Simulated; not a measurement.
**CH3+ (triplet): PBE, BLYP, r2SCAN, B97M-V, PBE0, B3LYP, wB97M-V, B2PLYP over vertical gaps between states, def2-QZVPP**

How well do these functionals follow the top wave-function level for CH3+ (triplet) over vertical gaps between states?

The runs use an electronic-structure code, Gaussian basis; def2-QZVPP, all electrons in the functionals, frozen cores in the correlation of double hybrids and RPA.

Plan: PBE, BLYP, r2SCAN, B97M-V, PBE0, B3LYP, wB97M-V, B2PLYP, at charge 1, triplet; charge 1, singlet; charge 1, quintet.

2 further runs of the same task are left out: 2 set aside as unsound or not needed.

## 1. What is computed

The geometry is a PBE0/def2-TZVP stationary point (not a proven minimum).

4 atoms, charge 1, spin multiplicity 3.

Atoms are counted from 1 here; the program's logs count them from 0.

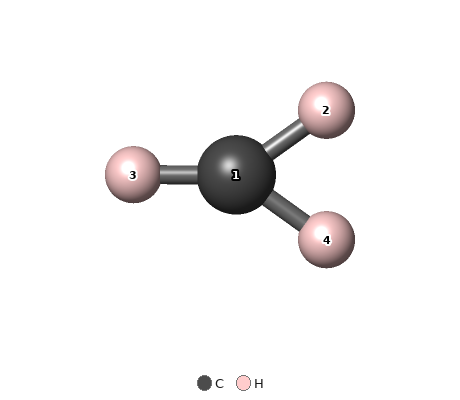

The geometry (carbon dark grey, hydrogen pink); atoms are numbered from 1 in the order of the file.

No dispersion term is added; B97M-V, wB97M-V hold VV10 nonlocal correlation. B3LYP takes the VWN-RPA correlation.

The geometry shown and the zero of energy belong to the point charge 1, triplet. The yardstick, UCCSD(T), and other wave-function levels (R restricted, U unrestricted, valence and pair active spaces) come from earlier runs.

## 2. PBE, charge 1, triplet

Contents of in.yaml:

```yaml
crystal:
  periodic: [false, false, false]
  atoms:
    - {symbol: C, position_ang: [0.000000, 0.000000, 0.054784]}
    - {symbol: H, position_ang: [0.000000, 0.683459, -0.895251]}
    - {symbol: H, position_ang: [0.000000, 0.000000, 1.137696]}
    - {symbol: H, position_ang: [0.000000, -0.683459, -0.895251]}
basis:
  gaussian: {orbitals: "def2-QZVPP.json"}
total_charge: 1
magnetization: {spin_polarized: true, initial_magnetization: 2}
hamiltonian: {xc: {name: PBE}}
output: {orbitals: {seedname: orbitals}}
```

Command:

```console
$ dft run in.yaml --threads 1 --pin off --events-out ev --progress --plain --max-ram 2393MiB
```

The log of the run:

```text
Functional definition: PBE
  name "PBE"
  cite "Perdew, Burke & Ernzerhof, Phys. Rev. Lett. 77, 3865 (1996) doi:10.1103/PhysRevLett.77.3865"
  parent pbe
  parameter kappa = 0.804
  parameter beta = 0.06672455060314922
  exchange = pbe_x(kappa = kappa, mu = beta*pi^2/3)
  correlation = pbe_c(beta = beta)
365 factors; their error is unknown
mean field evaluation 1: about -1063.7271 eV, gradient 3.5e1 eV
mean field evaluation 2: about -1062.9839 eV, gradient 3.4e1 eV
mean field evaluation 4: about -1069.4027 eV, gradient 2.3e-1 eV
mean field evaluation 8: about -1069.4034 eV, gradient 3.5e-3 eV
mean field -1069.40337643 eV, -39.2998492161 hartree, gradient 1.4e-5 eV, S^2 2.006842; 0 other end points of the search recorded, 0 dependent functions left out
reference -1069.40340992 eV, -39.2998504468 hartree; 5, 3 occupied and 142, 144 virtual orbitals, 365 factors
Total energy: -1069.40340992 eV, -39.2998504468 hartree
```

Wall time 2.3 s (1 thread of Arm Neoverse N1, shared host).

From the report: ⟨S²⟩ of the determinant 2.007 (pure triplet: 2.00).

## 3. PBE, charge 1, singlet

Edit in.yaml of step 2 so:

```diff
@@ -10,3 +10,2 @@
 total_charge: 1
-magnetization: {spin_polarized: true, initial_magnetization: 2}
 hamiltonian: {xc: {name: PBE}}
```

Same command.

The log of the run:

```text
Functional definition: PBE
  name "PBE"
  cite "Perdew, Burke & Ernzerhof, Phys. Rev. Lett. 77, 3865 (1996) doi:10.1103/PhysRevLett.77.3865"
  parent pbe
  parameter kappa = 0.804
  parameter beta = 0.06672455060314922
  exchange = pbe_x(kappa = kappa, mu = beta*pi^2/3)
  correlation = pbe_c(beta = beta)
365 factors; their error is unknown
mean field evaluation 1: about -1066.4317 eV, gradient 4.5e1 eV
mean field evaluation 2: about -1064.7960 eV, gradient 4.7e1 eV
mean field evaluation 4: about -1071.1673 eV, gradient 1.1e0 eV
mean field evaluation 8: about -1071.1691 eV, gradient 3.0e-3 eV
mean field -1071.16912439 eV, -39.3647392567 hartree, gradient 2.8e-5 eV, S^2 0.000000; 0 other end points of the search recorded, 0 dependent functions left out
reference -1071.16915159 eV, -39.3647402564 hartree; 4, 4 occupied and 143, 143 virtual orbitals, 365 factors
Total energy: -1071.16915159 eV, -39.3647402564 hartree
```

Wall time 1.3 s (1 thread of Arm Neoverse N1, shared host).

From charge 1, triplet: -40.7 kcal/mol.

## 4. PBE, charge 1, quintet

Edit in.yaml of step 3 so:

```diff
@@ -10,2 +10,3 @@
 total_charge: 1
+magnetization: {spin_polarized: true, initial_magnetization: 4}
 hamiltonian: {xc: {name: PBE}}
```

The command is unchanged.

The log of the run:

```text
Functional definition: PBE
  name "PBE"
  cite "Perdew, Burke & Ernzerhof, Phys. Rev. Lett. 77, 3865 (1996) doi:10.1103/PhysRevLett.77.3865"
  parent pbe
  parameter kappa = 0.804
  parameter beta = 0.06672455060314922
  exchange = pbe_x(kappa = kappa, mu = beta*pi^2/3)
  correlation = pbe_c(beta = beta)
365 factors; their error is unknown
mean field evaluation 1: about -1054.0051 eV, gradient 2.5e1 eV
mean field evaluation 2: about -1054.8045 eV, gradient 2.1e1 eV
mean field evaluation 4: about -1057.1611 eV, gradient 1.4e0 eV
mean field evaluation 8: about -1057.1804 eV, gradient 2.7e-2 eV
mean field evaluation 16: about -1057.1762 eV, gradient 2.5e-6 eV
mean field evaluation 32: about -1056.9560 eV, gradient 1.9e0 eV
mean field -1057.17615871 eV, -38.8505072529 hartree, gradient 6.0e-6 eV, S^2 6.000795; 5 other end points of the search recorded, 0 dependent functions left out
reference -1057.17620550 eV, -38.8505089724 hartree; 6, 2 occupied and 141, 145 virtual orbitals, 365 factors
Total energy: -1057.17620550 eV, -38.8505089724 hartree
```

Run time: 6 s. Hardware: 1 thread of Arm Neoverse N1, shared host.

From the report: ⟨S²⟩ of the determinant 6.001 (pure quintet: 6.00).

From charge 1, triplet: +282.0 kcal/mol.

## 5. BLYP, charge 1, triplet

Edit in.yaml of step 4 so:

```diff
@@ -10,4 +10,3 @@
 total_charge: 1
-magnetization: {spin_polarized: true, initial_magnetization: 4}
-hamiltonian: {xc: {name: PBE}}
-output: {orbitals: {seedname: orbitals}}
+magnetization: {spin_polarized: true, initial_magnetization: 2}
+hamiltonian: {xc: {name: BLYP}}
```

The command is unchanged.

The log of the run:

```text
Functional definition: BLYP
  name "BLYP"
  cite "Becke, Phys. Rev. A 38, 3098 (1988) doi:10.1103/PhysRevA.38.3098"
  cite "Lee, Yang & Parr, Phys. Rev. B 37, 785 (1988) doi:10.1103/PhysRevB.37.785"
  parameter beta = 0.0042
  parameter a = 0.04918
  parameter b = 0.132
  parameter c = 0.2533
  parameter d = 0.349
  exchange = b88_x(beta = beta)
  correlation = lyp_c(a = a, b = b, c = c, d = d)
365 factors; their error is unknown
mean field evaluation 1: about -1064.2616 eV, gradient 3.6e1 eV
mean field evaluation 2: about -1062.9476 eV, gradient 3.6e1 eV
mean field evaluation 4: about -1070.4677 eV, gradient 2.3e-1 eV
mean field evaluation 8: about -1070.4681 eV, gradient 3.4e-3 eV
mean field -1070.46808325 eV, -39.3389764703 hartree, gradient 2.0e-5 eV, S^2 2.005579; 0 other end points of the search recorded, 0 dependent functions left out
reference -1070.46830639 eV, -39.3389846705 hartree; 5, 3 occupied and 142, 144 virtual orbitals, 365 factors
Total energy: -1070.46830639 eV, -39.3389846705 hartree
```

It took 2.7 s on 1 thread of Arm Neoverse N1, shared host.

From the report: ⟨S²⟩ of the determinant 2.006 (pure triplet: 2.00).

## 6. BLYP, charge 1, singlet

Edit in.yaml of step 5 so:

```diff
@@ -10,3 +10,2 @@
 total_charge: 1
-magnetization: {spin_polarized: true, initial_magnetization: 2}
 hamiltonian: {xc: {name: BLYP}}
```

Same command.

The log of the run:

```text
Functional definition: BLYP
  name "BLYP"
  cite "Becke, Phys. Rev. A 38, 3098 (1988) doi:10.1103/PhysRevA.38.3098"
  cite "Lee, Yang & Parr, Phys. Rev. B 37, 785 (1988) doi:10.1103/PhysRevB.37.785"
  parameter beta = 0.0042
  parameter a = 0.04918
  parameter b = 0.132
  parameter c = 0.2533
  parameter d = 0.349
  exchange = b88_x(beta = beta)
  correlation = lyp_c(a = a, b = b, c = c, d = d)
365 factors; their error is unknown
mean field evaluation 1: about -1067.2189 eV, gradient 4.7e1 eV
mean field evaluation 2: about -1065.0696 eV, gradient 5.0e1 eV
mean field evaluation 4: about -1072.4321 eV, gradient 1.2e0 eV
mean field evaluation 8: about -1072.4340 eV, gradient 2.8e-3 eV
mean field -1072.43397972 eV, -39.4112218329 hartree, gradient 3.4e-5 eV, S^2 0.000000; 0 other end points of the search recorded, 0 dependent functions left out
reference -1072.43419225 eV, -39.4112296432 hartree; 4, 4 occupied and 143, 143 virtual orbitals, 365 factors
Total energy: -1072.43419225 eV, -39.4112296432 hartree
```

Wall time 1.6 s (1 thread of Arm Neoverse N1, shared host).

From charge 1, triplet: -45.3 kcal/mol.

## 7. BLYP, charge 1, quintet

Edit in.yaml of step 6 so:

```diff
@@ -10,2 +10,3 @@
 total_charge: 1
+magnetization: {spin_polarized: true, initial_magnetization: 4}
 hamiltonian: {xc: {name: BLYP}}
```

The command is unchanged.

The log of the run:

```text
Functional definition: BLYP
  name "BLYP"
  cite "Becke, Phys. Rev. A 38, 3098 (1988) doi:10.1103/PhysRevA.38.3098"
  cite "Lee, Yang & Parr, Phys. Rev. B 37, 785 (1988) doi:10.1103/PhysRevB.37.785"
  parameter beta = 0.0042
  parameter a = 0.04918
  parameter b = 0.132
  parameter c = 0.2533
  parameter d = 0.349
  exchange = b88_x(beta = beta)
  correlation = lyp_c(a = a, b = b, c = c, d = d)
365 factors; their error is unknown
mean field evaluation 1: about -1054.6054 eV, gradient 2.6e1 eV
mean field evaluation 2: about -1055.2787 eV, gradient 2.3e1 eV
mean field evaluation 4: about -1058.0383 eV, gradient 2.5e0 eV
mean field evaluation 8: about -1058.0912 eV, gradient 7.7e-2 eV
mean field evaluation 16: about -1058.0870 eV, gradient 1.7e-5 eV
mean field evaluation 32: about -1058.0870 eV, gradient 1.4e-5 eV
mean field -1058.08700152 eV, -38.8839801086 hartree, gradient 1.4e-5 eV, S^2 6.001152; 3 other end points of the search recorded, 0 dependent functions left out
reference -1058.08729288 eV, -38.8839908158 hartree; 6, 2 occupied and 141, 145 virtual orbitals, 365 factors
Total energy: -1058.08729288 eV, -38.8839908158 hartree
```

Run time: 6 s. Hardware: 1 thread of Arm Neoverse N1, shared host.

From the report: ⟨S²⟩ of the determinant 6.001 (pure quintet: 6.00).

From charge 1, triplet: +285.5 kcal/mol.

## 8. r2SCAN, charge 1, triplet

Edit in.yaml of step 7 so:

```diff
@@ -10,3 +10,3 @@
 total_charge: 1
-magnetization: {spin_polarized: true, initial_magnetization: 4}
-hamiltonian: {xc: {name: BLYP}}
+magnetization: {spin_polarized: true, initial_magnetization: 2}
+hamiltonian: {xc: {name: r2SCAN}}
```

Launched as before.

The log of the run:

```text
Functional definition: r2SCAN
  name "r2SCAN"
  cite "Furness, Kaplan, Ning, Perdew & Sun, J. Phys. Chem. Lett. 11, 8208 (2020) doi:10.1021/acs.jpclett.0c02405"
  cite "Furness, Kaplan, Ning, Perdew & Sun, J. Phys. Chem. Lett. 11, 9248 (2020) doi:10.1021/acs.jpclett.0c03077"
  parent r2scan
  parameter k0 = 0.174
  parameter k1 = 0.065
  parameter a1 = 4.9479
  exchange = r2scan_x(k0 = k0, k1 = k1, a1 = a1)
  correlation = r2scan_c
365 factors; their error is unknown
mean field evaluation 1: about -1065.9807 eV, gradient 3.1e1 eV
mean field evaluation 2: about -1067.0557 eV, gradient 2.5e1 eV
mean field evaluation 4: about -1070.4227 eV, gradient 2.2e-1 eV
mean field evaluation 8: about -1070.4219 eV, gradient 4.3e-3 eV
mean field -1070.42189999 eV, -39.3372792666 hartree, gradient 7.9e-5 eV, S^2 2.013021; 0 other end points of the search recorded, 0 dependent functions left out
reference -1070.42191031 eV, -39.3372796458 hartree; 5, 3 occupied and 142, 144 virtual orbitals, 365 factors
Total energy: -1070.42191031 eV, -39.3372796458 hartree
```

Wall time 4.2 s (1 thread of Arm Neoverse N1, shared host).

From the report: ⟨S²⟩ of the determinant 2.013 (pure triplet: 2.00).

## 9. r2SCAN, charge 1, singlet

Edit in.yaml of step 8 so:

```diff
@@ -10,3 +10,2 @@
 total_charge: 1
-magnetization: {spin_polarized: true, initial_magnetization: 2}
 hamiltonian: {xc: {name: r2SCAN}}
```

Same command.

The log of the run:

```text
Functional definition: r2SCAN
  name "r2SCAN"
  cite "Furness, Kaplan, Ning, Perdew & Sun, J. Phys. Chem. Lett. 11, 8208 (2020) doi:10.1021/acs.jpclett.0c02405"
  cite "Furness, Kaplan, Ning, Perdew & Sun, J. Phys. Chem. Lett. 11, 9248 (2020) doi:10.1021/acs.jpclett.0c03077"
  parent r2scan
  parameter k0 = 0.174
  parameter k1 = 0.065
  parameter a1 = 4.9479
  exchange = r2scan_x(k0 = k0, k1 = k1, a1 = a1)
  correlation = r2scan_c
365 factors; their error is unknown
mean field evaluation 1: about -1068.5004 eV, gradient 3.9e1 eV
mean field evaluation 2: about -1068.5538 eV, gradient 3.6e1 eV
mean field evaluation 4: about -1072.0411 eV, gradient 6.1e-1 eV
mean field evaluation 8: about -1072.0400 eV, gradient 3.8e-3 eV
mean field -1072.03996537 eV, -39.3967420726 hartree, gradient 6.2e-5 eV, S^2 0.000000; 0 other end points of the search recorded, 0 dependent functions left out
reference -1072.03997311 eV, -39.3967423569 hartree; 4, 4 occupied and 143, 143 virtual orbitals, 365 factors
Total energy: -1072.03997311 eV, -39.3967423569 hartree
```

It took 2.5 s on 1 thread of Arm Neoverse N1, shared host.

From charge 1, triplet: -37.3 kcal/mol.

## 10. r2SCAN, charge 1, quintet

Edit in.yaml of step 9 so:

```diff
@@ -10,2 +10,3 @@
 total_charge: 1
+magnetization: {spin_polarized: true, initial_magnetization: 4}
 hamiltonian: {xc: {name: r2SCAN}}
```

Same command.

The log of the run:

```text
Functional definition: r2SCAN
  name "r2SCAN"
  cite "Furness, Kaplan, Ning, Perdew & Sun, J. Phys. Chem. Lett. 11, 8208 (2020) doi:10.1021/acs.jpclett.0c02405"
  cite "Furness, Kaplan, Ning, Perdew & Sun, J. Phys. Chem. Lett. 11, 9248 (2020) doi:10.1021/acs.jpclett.0c03077"
  parent r2scan
  parameter k0 = 0.174
  parameter k1 = 0.065
  parameter a1 = 4.9479
  exchange = r2scan_x(k0 = k0, k1 = k1, a1 = a1)
  correlation = r2scan_c
365 factors; their error is unknown
mean field evaluation 1: about -1055.8937 eV, gradient 2.2e1 eV
mean field evaluation 2: about -1057.1075 eV, gradient 1.5e1 eV
mean field evaluation 4: about -1058.2646 eV, gradient 3.8e-1 eV
mean field evaluation 8: about -1058.2717 eV, gradient 2.2e-2 eV
mean field evaluation 16: about -1058.2673 eV, gradient 7.9e-5 eV
mean field evaluation 32: about -1057.5684 eV, gradient 8.7e0 eV
mean field -1058.26732411 eV, -38.8906068417 hartree, gradient 3.7e-5 eV, S^2 6.002013; 4 other end points of the search recorded, 0 dependent functions left out
reference -1058.26734102 eV, -38.8906074632 hartree; 6, 2 occupied and 141, 145 virtual orbitals, 365 factors
Total energy: -1058.26734102 eV, -38.8906074632 hartree
```

It took 12 s on 1 thread of Arm Neoverse N1, shared host.

From the report: ⟨S²⟩ of the determinant 6.002 (pure quintet: 6.00).

From charge 1, triplet: +280.3 kcal/mol.

## 11. B97M-V, charge 1, triplet

Edit in.yaml of step 10 so:

```diff
@@ -10,3 +10,3 @@
 total_charge: 1
-magnetization: {spin_polarized: true, initial_magnetization: 4}
-hamiltonian: {xc: {name: r2SCAN}}
+magnetization: {spin_polarized: true, initial_magnetization: 2}
+hamiltonian: {xc: {name: B97M-V}}
```

Same command.

The log of the run (excerpt; [...] marks lines left out):

```text
Functional definition: B97M-V
  name "B97M-V"
  cite "Mardirossian & Head-Gordon, J. Chem. Phys. 142, 074111 (2015) doi:10.1063/1.4907719"
  cite "Becke, J. Chem. Phys. 107, 8554 (1997) doi:10.1063/1.475007"
  cite "Vydrov & Van Voorhis, J. Chem. Phys. 133, 244103 (2010) doi:10.1063/1.3521275"
  # Of w^i u^j: cxij and so on, Table III.
[...]
  gx(w, u) = cx00 + cx01*u + cx02*u^2 + (cx10 + cx11*u)*w
  gss(w, u) = css00 + css02*u^2 + css10*w + (css32*w^3 + css42*w^4)*u^2
  gos(w, u) = cos00 + cos01*u + cos03*u^3 + cos10*w + cos32*w^3*u^2
[...]
      + integral(e_c_pw_mod_opposite_spin*gos(b97_w_opposite, b97_u_opposite)) + vv10(b, c)
365 factors; their error is unknown
[...]
mean field -1070.86931967 eV, -39.3537216366 hartree, gradient 1.2e-5 eV, S^2 2.010359; 0 other end points of the search recorded, 0 dependent functions left out
reference -1070.86936633 eV, -39.3537233514 hartree; 5, 3 occupied and 142, 144 virtual orbitals, 365 factors
Total energy: -1070.86936633 eV, -39.3537233514 hartree
```

Wall time 11 s (1 thread of Arm Neoverse N1, shared host).

From the report: ⟨S²⟩ of the determinant 2.010 (pure triplet: 2.00).

## 12. B97M-V, charge 1, singlet

Edit in.yaml of step 11 so:

```diff
@@ -10,3 +10,2 @@
 total_charge: 1
-magnetization: {spin_polarized: true, initial_magnetization: 2}
 hamiltonian: {xc: {name: B97M-V}}
```

Same command.

The log of the run (excerpt; [...] marks lines left out):

```text
Functional definition: B97M-V
  name "B97M-V"
  cite "Mardirossian & Head-Gordon, J. Chem. Phys. 142, 074111 (2015) doi:10.1063/1.4907719"
  cite "Becke, J. Chem. Phys. 107, 8554 (1997) doi:10.1063/1.475007"
  cite "Vydrov & Van Voorhis, J. Chem. Phys. 133, 244103 (2010) doi:10.1063/1.3521275"
  # Of w^i u^j: cxij and so on, Table III.
[...]
  gx(w, u) = cx00 + cx01*u + cx02*u^2 + (cx10 + cx11*u)*w
  gss(w, u) = css00 + css02*u^2 + css10*w + (css32*w^3 + css42*w^4)*u^2
  gos(w, u) = cos00 + cos01*u + cos03*u^3 + cos10*w + cos32*w^3*u^2
[...]
      + integral(e_c_pw_mod_opposite_spin*gos(b97_w_opposite, b97_u_opposite)) + vv10(b, c)
365 factors; their error is unknown
[...]
mean field -1072.92515567 eV, -39.4292722161 hartree, gradient 8.8e-5 eV, S^2 0.000000; 0 other end points of the search recorded, 0 dependent functions left out
reference -1072.92519478 eV, -39.4292736532 hartree; 4, 4 occupied and 143, 143 virtual orbitals, 365 factors
Total energy: -1072.92519478 eV, -39.4292736532 hartree
```

Run time: 6.5 s. Hardware: 1 thread of Arm Neoverse N1, shared host.

From charge 1, triplet: -47.4 kcal/mol.

## 13. B97M-V, charge 1, quintet

Edit in.yaml of step 12 so:

```diff
@@ -10,2 +10,3 @@
 total_charge: 1
+magnetization: {spin_polarized: true, initial_magnetization: 4}
 hamiltonian: {xc: {name: B97M-V}}
```

The command is unchanged.

The log of the run (excerpt; [...] marks lines left out):

```text
Functional definition: B97M-V
  name "B97M-V"
  cite "Mardirossian & Head-Gordon, J. Chem. Phys. 142, 074111 (2015) doi:10.1063/1.4907719"
  cite "Becke, J. Chem. Phys. 107, 8554 (1997) doi:10.1063/1.475007"
  cite "Vydrov & Van Voorhis, J. Chem. Phys. 133, 244103 (2010) doi:10.1063/1.3521275"
  # Of w^i u^j: cxij and so on, Table III.
[...]
  gx(w, u) = cx00 + cx01*u + cx02*u^2 + (cx10 + cx11*u)*w
  gss(w, u) = css00 + css02*u^2 + css10*w + (css32*w^3 + css42*w^4)*u^2
  gos(w, u) = cos00 + cos01*u + cos03*u^3 + cos10*w + cos32*w^3*u^2
[...]
      + integral(e_c_pw_mod_opposite_spin*gos(b97_w_opposite, b97_u_opposite)) + vv10(b, c)
365 factors; their error is unknown
[...]
mean field -1058.55620557 eV, -38.9012230396 hartree, gradient 1.6e-5 eV, S^2 6.002400; 0 other end points of the search recorded, 0 dependent functions left out
reference -1058.55626865 eV, -38.9012253576 hartree; 6, 2 occupied and 141, 145 virtual orbitals, 365 factors
Total energy: -1058.55626865 eV, -38.9012253576 hartree
```

Run time: 13 s. Hardware: 1 thread of Arm Neoverse N1, shared host.

From the report: ⟨S²⟩ of the determinant 6.002 (pure quintet: 6.00).

From charge 1, triplet: +283.9 kcal/mol.

## 14. PBE0, charge 1, triplet

Edit in.yaml of step 13 so:

```diff
@@ -10,3 +10,4 @@
 total_charge: 1
-magnetization: {spin_polarized: true, initial_magnetization: 4}
-hamiltonian: {xc: {name: B97M-V}}
+magnetization: {spin_polarized: true, initial_magnetization: 2}
+hamiltonian: {xc: {name: PBE0}}
+output: {orbitals: {seedname: orbitals}}
```

Same command.

The log of the run:

```text
Functional definition: PBE0
  name "PBE0"
  cite "Adamo & Barone, J. Chem. Phys. 110, 6158 (1999) doi:10.1063/1.478522"
  cite "Perdew, Burke & Ernzerhof, Phys. Rev. Lett. 77, 3865 (1996) doi:10.1103/PhysRevLett.77.3865"
  parent pbe
  parameter a = 0.25
  parameter kappa = 0.804
  parameter beta = 0.06672455060314922
  exchange = (1 - a)*pbe_x(kappa = kappa, mu = beta*pi^2/3) + a*exact_x
  correlation = pbe_c(beta = beta)
365 factors; their error is unknown
mean field evaluation 1: about -1066.0426 eV, gradient 2.8e1 eV
mean field evaluation 2: about -1067.6223 eV, gradient 2.0e1 eV
mean field evaluation 4: about -1069.6331 eV, gradient 1.2e-1 eV
mean field evaluation 8: about -1069.6352 eV, gradient 1.3e-2 eV
mean field -1069.63517495 eV, -39.3083676545 hartree, gradient 6.3e-5 eV, S^2 2.008494; 0 other end points of the search recorded, 0 dependent functions left out
reference -1069.63519920 eV, -39.3083685458 hartree; 5, 3 occupied and 142, 144 virtual orbitals, 365 factors
Total energy: -1069.63519920 eV, -39.3083685458 hartree
```

It took 2.6 s on 1 thread of Arm Neoverse N1, shared host.

From the report: ⟨S²⟩ of the determinant 2.008 (pure triplet: 2.00).

## 15. PBE0, charge 1, singlet

Edit in.yaml of step 14 so:

```diff
@@ -10,3 +10,2 @@
 total_charge: 1
-magnetization: {spin_polarized: true, initial_magnetization: 2}
 hamiltonian: {xc: {name: PBE0}}
```

Same command.

The log of the run:

```text
Functional definition: PBE0
  name "PBE0"
  cite "Adamo & Barone, J. Chem. Phys. 110, 6158 (1999) doi:10.1063/1.478522"
  cite "Perdew, Burke & Ernzerhof, Phys. Rev. Lett. 77, 3865 (1996) doi:10.1103/PhysRevLett.77.3865"
  parent pbe
  parameter a = 0.25
  parameter kappa = 0.804
  parameter beta = 0.06672455060314922
  exchange = (1 - a)*pbe_x(kappa = kappa, mu = beta*pi^2/3) + a*exact_x
  correlation = pbe_c(beta = beta)
365 factors; their error is unknown
mean field evaluation 1: about -1068.5855 eV, gradient 3.5e1 eV
mean field evaluation 2: about -1069.4543 eV, gradient 2.8e1 eV
mean field evaluation 4: about -1071.4083 eV, gradient 3.0e-1 eV
mean field evaluation 8: about -1071.4079 eV, gradient 1.3e-3 eV
mean field -1071.40789470 eV, -39.3735139038 hartree, gradient 1.6e-5 eV, S^2 0.000000; 0 other end points of the search recorded, 0 dependent functions left out
reference -1071.40791458 eV, -39.3735146343 hartree; 4, 4 occupied and 143, 143 virtual orbitals, 365 factors
Total energy: -1071.40791458 eV, -39.3735146343 hartree
```

Run time: 1.5 s. Hardware: 1 thread of Arm Neoverse N1, shared host.

From charge 1, triplet: -40.9 kcal/mol.

(Part 1 of 2 ends here.)
